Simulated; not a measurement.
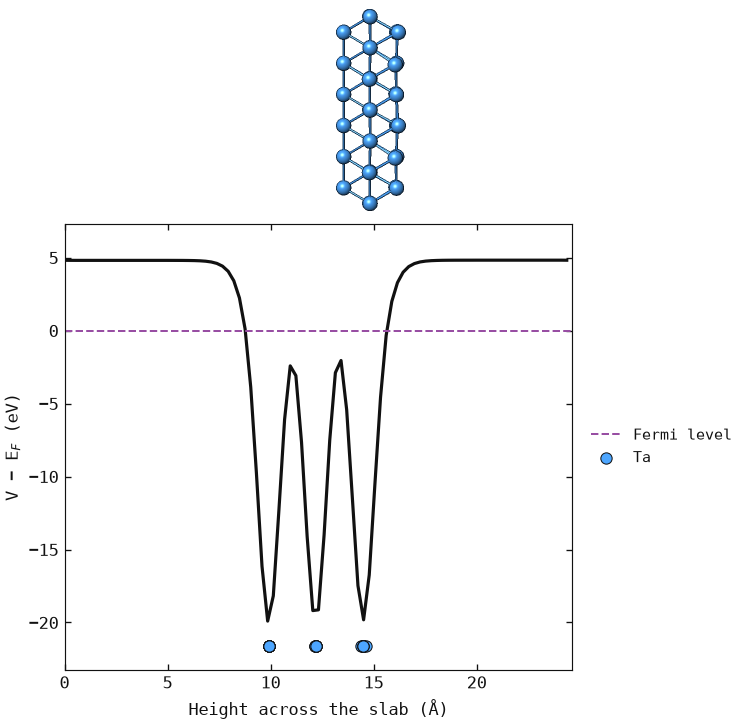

Plane-averaged electrostatic potential energy of an electron across the slab; circles at the bottom mark the heights of the atoms. The structure is drawn too.

Structure: a (110) slab cut from Ta (Im-3m), 27 atoms in the cell, the slab at its places in the relaxed adsorbed structure.

Level of theory: DFT PBE+D3(BJ), scalar-relativistic, plane waves, PAW, no spin polarisation, 3×3×1 k mesh, Gaussian smearing of 0.1 eV.

Read off the work function of each face.

Answer. The work function is 4.83 eV on the top face and 4.81 eV on the bottom face. The two vacuum levels nearly agree, so the slab has next to no dipole along its normal.

How thick are slab and vacuum?

Answer. The outermost atoms are 4.7 Å apart, which leaves 19.9 Å of vacuum in a cell 24.6 Å high.

The atoms aren't at rest in this cell (largest force 1.2 eV/Å), so the relaxed material can differ. Spin-orbit coupling is left out, which matters for Ta.

The PBE+D3(BJ) single point behind this (27 atoms in its input) took 12 s (wall time) on 8 threads of AMD EPYC 9R45 (Zen 5), with a peak memory of 6.9 GiB. The host was shared, so the time is rough. The program was a development build.
